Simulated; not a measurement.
# Mg_i (4-fold void) in MgSc2S4 (Fd-3m), charge 0

How does the lattice of MgSc2S4 (Fd-3m) respond to Mg_i (4-fold void) at charge 0, and which states lie at the filling edge? The model is a cell of 56 host atoms with 1 Mg put in.

Method: plane-wave PAW DFT, PBEsol; relaxation and single points of a defect supercell.

## Step 1: The structure

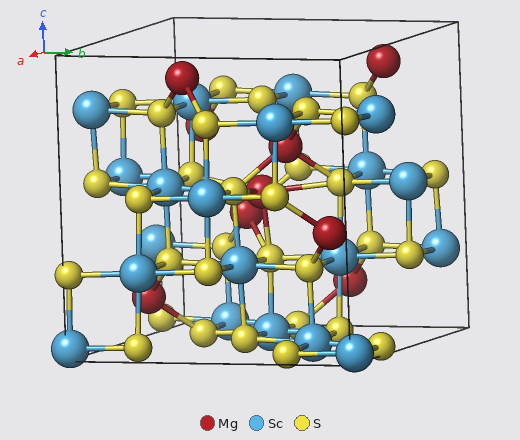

The cell as given, slightly off an axis (magnesium red, scandium blue, sulfur yellow). Some periodic images of atoms are drawn too.

The cell holds 57 atoms: 9 Mg, 16 Sc and 32 S. Cell: a = 10.581 Å, b = 10.581 Å, c = 10.581 Å, α = 90.0°, β = 90.0°, γ = 90.0°. It derives from MgSc2S4 (space group Fd-3m). Nearest the centre at fractional (0.162, 0.125, 0.088): Mg57 at 0.00 Å, Mg5 at 2.36 Å, Mg1 at 2.36 Å, S25 at 2.36 Å, S49 at 2.36 Å, S53 at 2.79 Å, S46 at 2.79 Å, S37 at 3.16 Å.

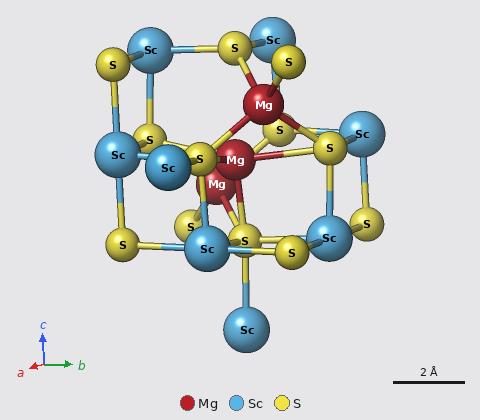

The atoms within 5 Å of the centre.

The host's dielectric constants go in as inputs: 6.61 for the electrons alone, 15.67 with the ions, from a response run on this crystal (DFPT, PBEsol) at that run's own cell.

The cell's shortest repeat is 10.6 Å.

## Step 2: Relaxing the atoms, PBEsol

Random displacements of about 0.05 Å break the site symmetry at the start, so that the relaxation can reach a distorted minimum if there is one. Forces are taken at one point at (¼, ¼, ¼).

Input file q0.relax/input.yaml:

```yaml
crystal:
  lattice:
    - [10.58071308, 0.0, 0.0]
    - [0.0, 10.58071308, 0.0]
    - [0.0, 0.0, 10.58071308]
  atoms:
    - { symbol: Mg, position: [0.0, 0.0, 0.0] }
    - { symbol: Mg, position: [0.0, 0.5, 0.5] }
    - { symbol: Mg, position: [0.5, 0.0, 0.5] }
    - { symbol: Mg, position: [0.5, 0.5, 0.0] }
    - { symbol: Mg, position: [0.25, 0.25, 0.25] }
    - { symbol: Mg, position: [0.25, 0.75, 0.75] }
    - { symbol: Mg, position: [0.75, 0.25, 0.75] }
    - { symbol: Mg, position: [0.75, 0.75, 0.25] }
    - { symbol: Sc, position: [0.125, 0.125, 0.625] }
    - { symbol: Sc, position: [0.125, 0.625, 0.125] }
    - { symbol: Sc, position: [0.625, 0.125, 0.125] }
    - { symbol: Sc, position: [0.625, 0.625, 0.625] }
    - { symbol: Sc, position: [0.375, 0.375, 0.625] }
    - { symbol: Sc, position: [0.375, 0.875, 0.125] }
    - { symbol: Sc, position: [0.875, 0.375, 0.125] }
    - { symbol: Sc, position: [0.875, 0.875, 0.625] }
    - { symbol: Sc, position: [0.375, 0.125, 0.875] }
    - { symbol: Sc, position: [0.375, 0.625, 0.375] }
    - { symbol: Sc, position: [0.875, 0.125, 0.375] }
    - { symbol: Sc, position: [0.875, 0.625, 0.875] }
    - { symbol: Sc, position: [0.125, 0.375, 0.875] }
    - { symbol: Sc, position: [0.125, 0.875, 0.375] }
    - { symbol: Sc, position: [0.625, 0.375, 0.375] }
    - { symbol: Sc, position: [0.625, 0.875, 0.875] }
    - { symbol: S, position: [0.38308278, 0.11691722, 0.11691722] }
    - { symbol: S, position: [0.38308278, 0.61691722, 0.61691722] }
    - { symbol: S, position: [0.88308278, 0.11691722, 0.61691722] }
    - { symbol: S, position: [0.88308278, 0.61691722, 0.11691722] }
    - { symbol: S, position: [0.36691722, 0.36691722, 0.86691722] }
    - { symbol: S, position: [0.36691722, 0.86691722, 0.36691722] }
    - { symbol: S, position: [0.86691722, 0.36691722, 0.36691722] }
    - { symbol: S, position: [0.86691722, 0.86691722, 0.86691722] }
    - { symbol: S, position: [0.36691722, 0.13308278, 0.63308278] }
    - { symbol: S, position: [0.36691722, 0.63308278, 0.13308278] }
    - { symbol: S, position: [0.86691722, 0.13308278, 0.13308278] }
    - { symbol: S, position: [0.86691722, 0.63308278, 0.63308278] }
    - { symbol: S, position: [0.11691722, 0.11691722, 0.38308278] }
    - { symbol: S, position: [0.11691722, 0.61691722, 0.88308278] }
    - { symbol: S, position: [0.61691722, 0.11691722, 0.88308278] }
    - { symbol: S, position: [0.61691722, 0.61691722, 0.38308278] }
    - { symbol: S, position: [0.38308278, 0.38308278, 0.38308278] }
    - { symbol: S, position: [0.38308278, 0.88308278, 0.88308278] }
    - { symbol: S, position: [0.88308278, 0.38308278, 0.88308278] }
    - { symbol: S, position: [0.88308278, 0.88308278, 0.38308278] }
    - { symbol: S, position: [0.13308278, 0.36691722, 0.63308278] }
    - { symbol: S, position: [0.13308278, 0.86691722, 0.13308278] }
    - { symbol: S, position: [0.63308278, 0.36691722, 0.13308278] }
    - { symbol: S, position: [0.63308278, 0.86691722, 0.63308278] }
    - { symbol: S, position: [0.13308278, 0.13308278, 0.86691722] }
    - { symbol: S, position: [0.13308278, 0.63308278, 0.36691722] }
    - { symbol: S, position: [0.63308278, 0.13308278, 0.36691722] }
    - { symbol: S, position: [0.63308278, 0.63308278, 0.86691722] }
    - { symbol: S, position: [0.11691722, 0.38308278, 0.11691722] }
    - { symbol: S, position: [0.11691722, 0.88308278, 0.61691722] }
    - { symbol: S, position: [0.61691722, 0.38308278, 0.61691722] }
    - { symbol: S, position: [0.61691722, 0.88308278, 0.11691722] }
    - { symbol: Mg, position: [0.161988, 0.125, 0.088012] }
  host:
    repeats: [1, 1, 1]
    atoms:
      - { symbol: Mg, position: [0.0, 0.0, 0.0] }
      - { symbol: Mg, position: [0.0, 0.5, 0.5] }
      # ... 54 more atoms of the perfect host
basis:
  ecutwfc: 420
  xc_grid: 2
hamiltonian:
  xc: pbesol
kpoints:
  mp_grid: { grid: [1, 1, 1], shift: [0.25, 0.25, 0.25] }
scf:
  occupations: { method: fixed }
  max_iter: 80
output:
  forces: true
  charged_corrections:
    epsilon: 6.61
    static_epsilon: 15.67
    defect_position: [0.161988, 0.125, 0.088012]
relax:
  f_tol: 0.02
  max_steps: 80
  random_displacement: { amplitude: 0.05, seed: 4861 }
checkpoint:
  write: "../q0.relax.run"
  compress: false
  write_wavefunctions: true
  write_every: 100000
```

On the command line:

```
> dft run input.yaml --threads 4 --pin off --max-ram 14131MiB --backend cpu --events-out ev --progress --plain --runs-dir out
```

Numbers of over 12 decimals in the logs are rounded to 6 here.

Log:

```text
[... repeated set-up lines and file paths are left out, and long positions are rounded to six places ...]
Engine: dft, x86_64-unknown-linux-gnu
Pseudopotentials: kind: paw
Pseudopotential: Mg, paw, valence charge 10, recommended cutoff 420 eV (normal), Mg.paw
Pseudopotential: Sc, paw, valence charge 11, recommended cutoff 420 eV (normal), Sc.paw
Pseudopotential: S, paw, valence charge 6, recommended cutoff 420 eV (normal), S.paw
Functional definition: PBEsol
  exchange = pbesol_x
  correlation = pbesol_c
Crystal: 57 atoms, lattice volume = 1184.527 Å³
Basis set: ecut = 420 eV, 23031 PW (Γ), exchange–correlation on 144×144×144 points (8 copies of the dense FFT grid, shifted against one another)
Bands: 286, of which v1, the nominal top of the filled ones, is band 229 counted from 1 (228 counted from 0)
Symmetry: 1 space group operations
k-points: 1
Non-local potential: Mg, projectors of the file, l = 0: 3, l = 1: 2, l = 2: 1
Non-local potential: Sc, projectors of the file, l = 0: 3, l = 1: 2, l = 2: 3, l = 3: 1
Non-local potential: S, projectors of the file, l = 0: 2, l = 1: 2, l = 2: 2
PAW form: soft (Blöchl's): semilocal exchange-correlation on the pseudo side does not see the compensation charge
PAW frozen core: Mg, regenerated for the run's functional, and the local potential with it (the file was generated under x = pbe(κ = 0.804, μ = 0.219515), c = pbe(β = 0.066725))
PAW frozen core: Sc, regenerated for the run's functional, and the local potential with it (the file was generated under x = pbe(κ = 0.804, μ = 0.219515), c = pbe(β = 0.066725))
PAW frozen core: S, regenerated for the run's functional, and the local potential with it (the file was generated under x = pbe(κ = 0.804, μ = 0.219515), c = pbe(β = 0.066725))
PAW one-centre angular grid: Mg, 110 points (default); XC on 64 Gauss nodes
PAW one-centre angular grid: Sc, 590 points (default); XC on 64 Gauss nodes
PAW one-centre angular grid: S, 110 points (default); XC on 64 Gauss nodes
Initial density: superposition of atomic densities (neutral atoms: chi_scale 0, normalization atom), corrected by the library's trained network
Initial wavefunctions: pseudopotential atomic-orbital guess
Functional: x = pbesol(κ = 0.804, μ = 0.123457), c = pbesol(β = 0.046)
SCF iter   1: F=—  HF=-79406.312976 eV  |F-HF|=—  |Δ(HF+E_count)|=         —  Δρ=6.31e-3  dr2=1.07e0  ethr=1.77e-3  ⟨swp⟩=6.0  Hψ=821  notcnv=0  defer=53
preconditioner: auto → Resta (q_TF=auto, 2.329 Å⁻¹)  ε∞=6.2  [insulator: Δε(μ)=0.347 eV  Ē_g=7.599 eV  n_scr=250 (ndim 8)  ℏωp=17.3 eV  f_vac=0.021  ε∞_Penn≈6.2]
SCF iter   2: F=—  HF=-79406.095041 eV  |F-HF|=—  |Δ(HF+E_count)|=   2.18e-1  Δρ=2.77e-3  dr2=1.37e-1  ethr=2.35e-4  ⟨swp⟩=2.0  Hψ=404  notcnv=0  defer=55
SCF iter   3: F=—  HF=-79406.060530 eV  |F-HF|=—  |Δ(HF+E_count)|=   3.45e-2  Δρ=9.84e-4  dr2=1.63e-2  ethr=3.00e-5  ⟨swp⟩=3.0  Hψ=417  notcnv=0  defer=55
SCF iter   4: F=—  HF=-79406.058708 eV  |F-HF|=—  |Δ(HF+E_count)|=   1.82e-3  Δρ=3.67e-4  dr2=2.01e-3  ethr=3.57e-6  ⟨swp⟩=3.0  Hψ=366  notcnv=0  defer=55
SCF iter   5: F=—  HF=-79406.059597 eV  |F-HF|=—  |Δ(HF+E_count)|=   8.89e-4  Δρ=1.65e-4  dr2=7.59e-4  ethr=4.39e-7  ⟨swp⟩=2.0  Hψ=499  notcnv=0  defer=55
SCF iter   6: F=—  HF=-79406.059547 eV  |F-HF|=—  |Δ(HF+E_count)|=   5.06e-5  Δρ=5.10e-5  dr2=5.00e-5  ethr=1.66e-7  ⟨swp⟩=2.0  Hψ=448  notcnv=0  defer=55
SCF iter   7: F=-79406.059566 eV  HF=-79406.059565 eV  |F-HF|=8.30e-7  |Δ(HF+E_count)|=   1.83e-5  Δρ=1.90e-5  dr2=7.89e-6  ethr=2.18e-9  ⟨swp⟩=6.0  Hψ=914  notcnv=0
SCF 1 converged in 7 iterations: F = -79406.059566 eV  dr2 = 7.89e-6
  greatest PAW one-centre occupation: 1.000 electrons in one spin orbital (limit 2), on the Mg atom at site 0 (counted from 0), in its partial waves of l = 0
relax step   1: F+E_penalty+E_count = -79406.05956600 eV  Δ(F+E_penalty+E_count) = +0.000e0 eV  max|allowed force component| = 3.183e0 eV/Å  Δτ_max = 0.0000 Å  (7 SCF iters, dr2 threshold 1.00e-5 eV, accepted)
[... the SCF cycles and remarks between the steps are left out from here to the last step ...]
relax step   2: F+E_penalty+E_count = -79407.80713871 eV  Δ(F+E_penalty+E_count) = -1.748e0 eV  max|allowed force component| = 1.532e0 eV/Å  Δτ_max = 0.1948 Å  (6 SCF iters, dr2 threshold 1.00e-4 eV, accepted)
relax step   3: F+E_penalty+E_count = -79408.36949824 eV  Δ(F+E_penalty+E_count) = -5.624e-1 eV  max|allowed force component| = 4.925e-1 eV/Å  Δτ_max = 0.1948 Å  (6 SCF iters, dr2 threshold 1.00e-4 eV, accepted)
relax step   4: F+E_penalty+E_count = -79408.53880825 eV  Δ(F+E_penalty+E_count) = -1.693e-1 eV  max|allowed force component| = 2.271e-1 eV/Å  Δτ_max = 0.2000 Å  (7 SCF iters, dr2 threshold 2.51e-5 eV, accepted)
relax step   5: F+E_penalty+E_count = -79408.56940660 eV  Δ(F+E_penalty+E_count) = -3.060e-2 eV  max|allowed force component| = 3.011e-2 eV/Å  Δτ_max = 0.1518 Å  (6 SCF iters, dr2 threshold 5.33e-6 eV, accepted)
SCF iter   1: F=—  HF=-79408.569577 eV  |F-HF|=—  |Δ(HF+E_count)|=         —  Δρ=2.34e-4  dr2=5.58e-4  ethr=1.51e-6  ⟨swp⟩=5.0  Hψ=605  notcnv=0  defer=55
SCF iter   2: F=—  HF=-79408.569503 eV  |F-HF|=—  |Δ(HF+E_count)|=   7.42e-5  Δρ=1.22e-4  dr2=1.19e-4  ethr=1.22e-7  ⟨swp⟩=2.0  Hψ=510  notcnv=0  defer=55
SCF iter   3: F=—  HF=-79408.569502 eV  |F-HF|=—  |Δ(HF+E_count)|=   1.34e-6  Δρ=3.51e-5  dr2=2.62e-5  ethr=2.61e-8  ⟨swp⟩=2.0  Hψ=463  notcnv=0  defer=52
SCF iter   4: F=—  HF=-79408.570006 eV  |F-HF|=—  |Δ(HF+E_count)|=   5.04e-4  Δρ=1.08e-5  dr2=2.33e-6  ethr=5.71e-9  ⟨swp⟩=2.0  Hψ=463  notcnv=0  defer=52
SCF iter   5: F=—  HF=-79408.570006 eV  |F-HF|=—  |Δ(HF+E_count)|=   7.08e-7  Δρ=5.50e-6  dr2=9.03e-7  ethr=5.08e-10  ⟨swp⟩=2.0  Hψ=438  notcnv=0  defer=52
SCF iter   6: F=—  HF=-79408.570006 eV  |F-HF|=—  |Δ(HF+E_count)|=   5.46e-8  Δρ=2.29e-6  dr2=1.56e-7  ethr=1.97e-10  ⟨swp⟩=2.0  Hψ=409  notcnv=0  defer=52
SCF iter   7: F=-79408.570006 eV  HF=-79408.570006 eV  |F-HF|=1.18e-8  |Δ(HF+E_count)|=   3.34e-8  Δρ=1.08e-6  dr2=3.26e-8  ethr=2.18e-11  ⟨swp⟩=4.0  Hψ=922  notcnv=0
SCF 6 converged in 7 iterations: F = -79408.570006 eV  dr2 = 3.26e-8
relax step   6: F+E_penalty+E_count = -79408.57000635 eV  Δ(F+E_penalty+E_count) = -5.998e-4 eV  max|allowed force component| = 2.044e-3 eV/Å  Δτ_max = 0.0095 Å  (7 SCF iters, accepted)
NSCF: frozen V_eff on 1 k-points
the band table was solved once a step of the walk had ended and its energy, with any forces and stress, was formed, with the checks that follow a solve (1197 applications of the Hamiltonian). They found nothing against the state; [...]
SCF converged after 7 iterations
Free energy (F): -79408.570006 eV
Harris-Foulkes:  -79408.570006 eV  (|F-HF|=1.18e-8)
Internal energy: -79408.570006 eV  (E = F + TS)
E sigma→0 (E₀):  -79408.570006 eV
Fermi energy:    7.894081 eV
--- Per-component energies (eV) ---
  E_band       = -6070.166411
  E_kinetic    = 8325.860378
  E_local      = -34890.161653  (includes V_loc(G=0)·N_el)
  E_nonlocal   = 3075.875787
  E_hartree    = 12446.401686
  E_xc         = -5029.780561
  E_vxc        = -5243.151424  (∫ρ·V_xc dr)
  E_paw        = -36123.507919  (= ΣΔE_a)
  E_vpaw       = -2231.399931  (= ΣTr[D̂ρ^β])
  E_aug_tail   = 0.000186  (compensation charges beyond the density's cutoff)
  E_ewald      = -27217.834449
  E_core_change = 4.576539  (= ΣΔE_core)
  E_smearing   = -0.000000  (= −TS)
  E_closure    = -0.000000  (closes the sum)
  Σ components = -79408.570006   (vs F -79408.570006, Δ=0.00e0)
--- Forces (eV/Å), atoms counted from 1 ---
  atom   1  Mg     0.00000743    -0.00027553    -0.00204323
  atom   2  Mg     0.00045407    -0.00041384    -0.00047152
  [... 2 atoms left out ...]
  atom   5  Mg     0.00173879     0.00055211     0.00014692
  [... 11 atoms left out ...]
  atom  17  Sc    -0.00078908     0.00019222     0.00112832
  [... 7 atoms left out ...]
  atom  25  S     -0.00026157     0.00021037     0.00002081
  [... 9 atoms left out ...]
  atom  35  S     -0.00004428    -0.00051443    -0.00013382
  [... 1 atom left out ...]
  atom  37  S      0.00043502     0.00050792    -0.00013462
  [... 8 atoms left out ...]
  atom  46  S     -0.00028517     0.00027315    -0.00013439
  [... 2 atoms left out ...]
  atom  49  S      0.00021290    -0.00005766    -0.00000050
  [... 3 atoms left out ...]
  atom  53  S      0.00037050    -0.00009577     0.00029906
  [... 3 atoms left out ...]
  atom  57  Mg    -0.00059982    -0.00006598     0.00075331
  max |Σ_I F_I| component: 4.22e-5 eV/Å
--- Band table (eV) ---
  k-point 0: bands = ["-68.8035", "-68.3762", "-68.3761", "-68.0932", [... 278 left out ...] "10.2682", "10.3189", "10.3190", "10.3384"]
--- Relaxed structure (6 steps of the walk, 6 accepted, 0 SCFs on fresh bases) ---
  F+E_penalty+E_count = -79408.57000635 eV   max|allowed force component| = 2.044e-3 eV/Å
  atoms:
    - { symbol: Mg, position: [-0.022591, -0.022839, -0.023829] }
    - { symbol: Mg, position: [0.004209, 0.501335, 0.500184] }
    [... 2 atoms left out ...]
    - { symbol: Mg, position: [0.273758, 0.273582, 0.272475] }
    [... 11 atoms left out ...]
    - { symbol: Sc, position: [0.375650, 0.125378, 0.874235] }
    [... 7 atoms left out ...]
    - { symbol: S, position: [0.373436, 0.122137, 0.120989] }
    [... 9 atoms left out ...]
    - { symbol: S, position: [0.877907, 0.128689, 0.127521] }
    [... 1 atom left out ...]
    - { symbol: S, position: [0.122378, 0.122082, 0.371993] }
    [... 8 atoms left out ...]
    - { symbol: S, position: [0.128961, 0.877610, 0.127507] }
    [... 2 atoms left out ...]
    - { symbol: S, position: [0.128896, 0.128616, 0.876469] }
    [... 3 atoms left out ...]
    - { symbol: S, position: [0.122395, 0.373154, 0.120944] }
    [... 3 atoms left out ...]
    - { symbol: Mg, position: [0.125730, 0.125390, 0.124161] }
```

It took 80 s on 4 threads of Intel Xeon Platinum 8375C at 2.90GHz (Ice Lake), shared host; peak memory 2.1 GiB; 4.6 min of CPU time.

The steps of the relaxation:

```
step  energy less that of the first step (eV)  largest force component (eV/Å)
   1                                   0.0000                          3.1828
   2                                  -1.7476                          1.5319
   3                                  -2.3099                          0.4925
   4                                  -2.4792                          0.2271
   5                                  -2.5098                          0.0301
   6                                  -2.5104                          0.0020
```

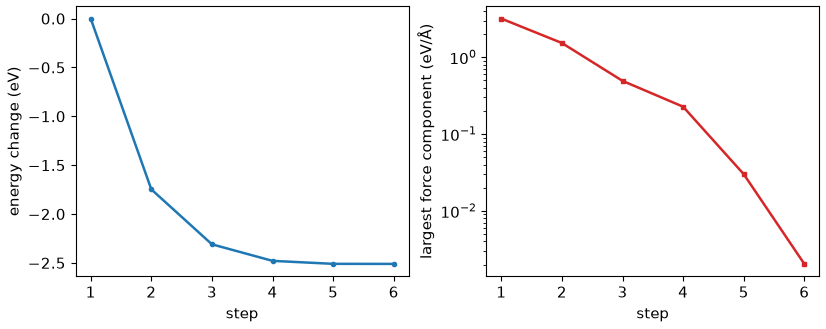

Energy and largest force along the relaxation.

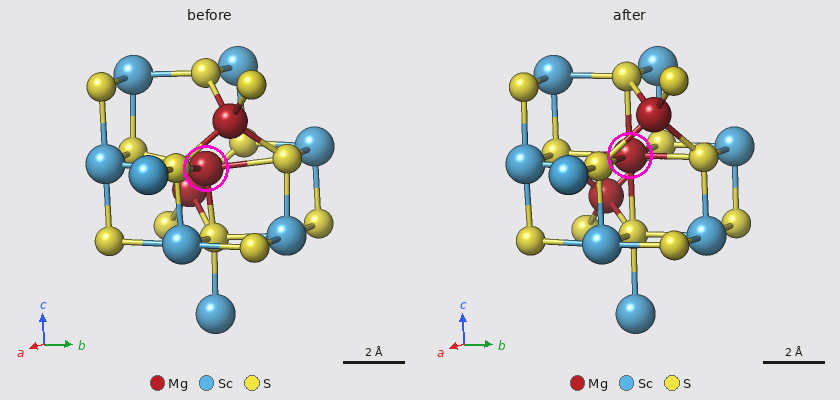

Before and after: the atoms that start within 5 Å of the centre. Mg57, which moves most, is ringed if it is among them.

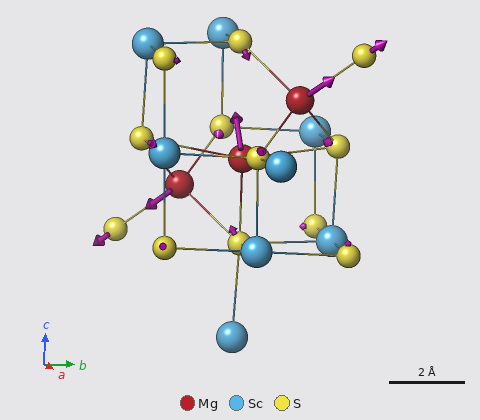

Displacements in the relaxation from the typed sites near the centre, exaggerated, the mean shift taken out; the longest in the cell stands for 0.54 Å.

The atoms that moved most (Å, from the sites as typed, ahead of the random displacement, the mean shift of all atoms taken out):

```
atom      dx      dy      dz  length
Mg57  -0.384   0.000   0.384   0.543
 Mg1  -0.239  -0.246  -0.251   0.425
 Mg5   0.251   0.245   0.239   0.425
 S32  -0.141  -0.148  -0.156   0.257
 S41   0.155   0.148   0.141   0.257
 S37   0.058   0.051  -0.116   0.139
 S35   0.116  -0.051  -0.058   0.139
 S53   0.058  -0.109   0.044   0.131
```

The largest force component ends at 0.0020 eV/Å, within the tolerance of 0.02 eV/Å. The energy fell by 2.51 eV, counted from the randomly displaced start.

Neighbours of Mg57 at the end:

```
atom  distance (Å)
 S49         2.621
 S25         2.621
 S53         2.622
 S46         2.622
 S35         2.623
 S37         2.623
 Mg5         2.716
 Mg1         2.716
```

(Part 1 of 2 ends here.)

[Logs are printed without paths, hosts, clocks, repeated set-up lines and the standing remarks that a program may print on its own settings, such as how far it seeks lower states.]

[Hosts, paths, dates, database ids (printed as entryN), source tags and the programs' standing remarks are cut or masked in the printed files.]

[A defect's name tells the site on which it was built; relaxed atoms can leave that site.]

[For some hosts the program warned that the k-mesh of the response run may be too coarse for force constants and the static dielectric constant; such warnings are not shown here.]
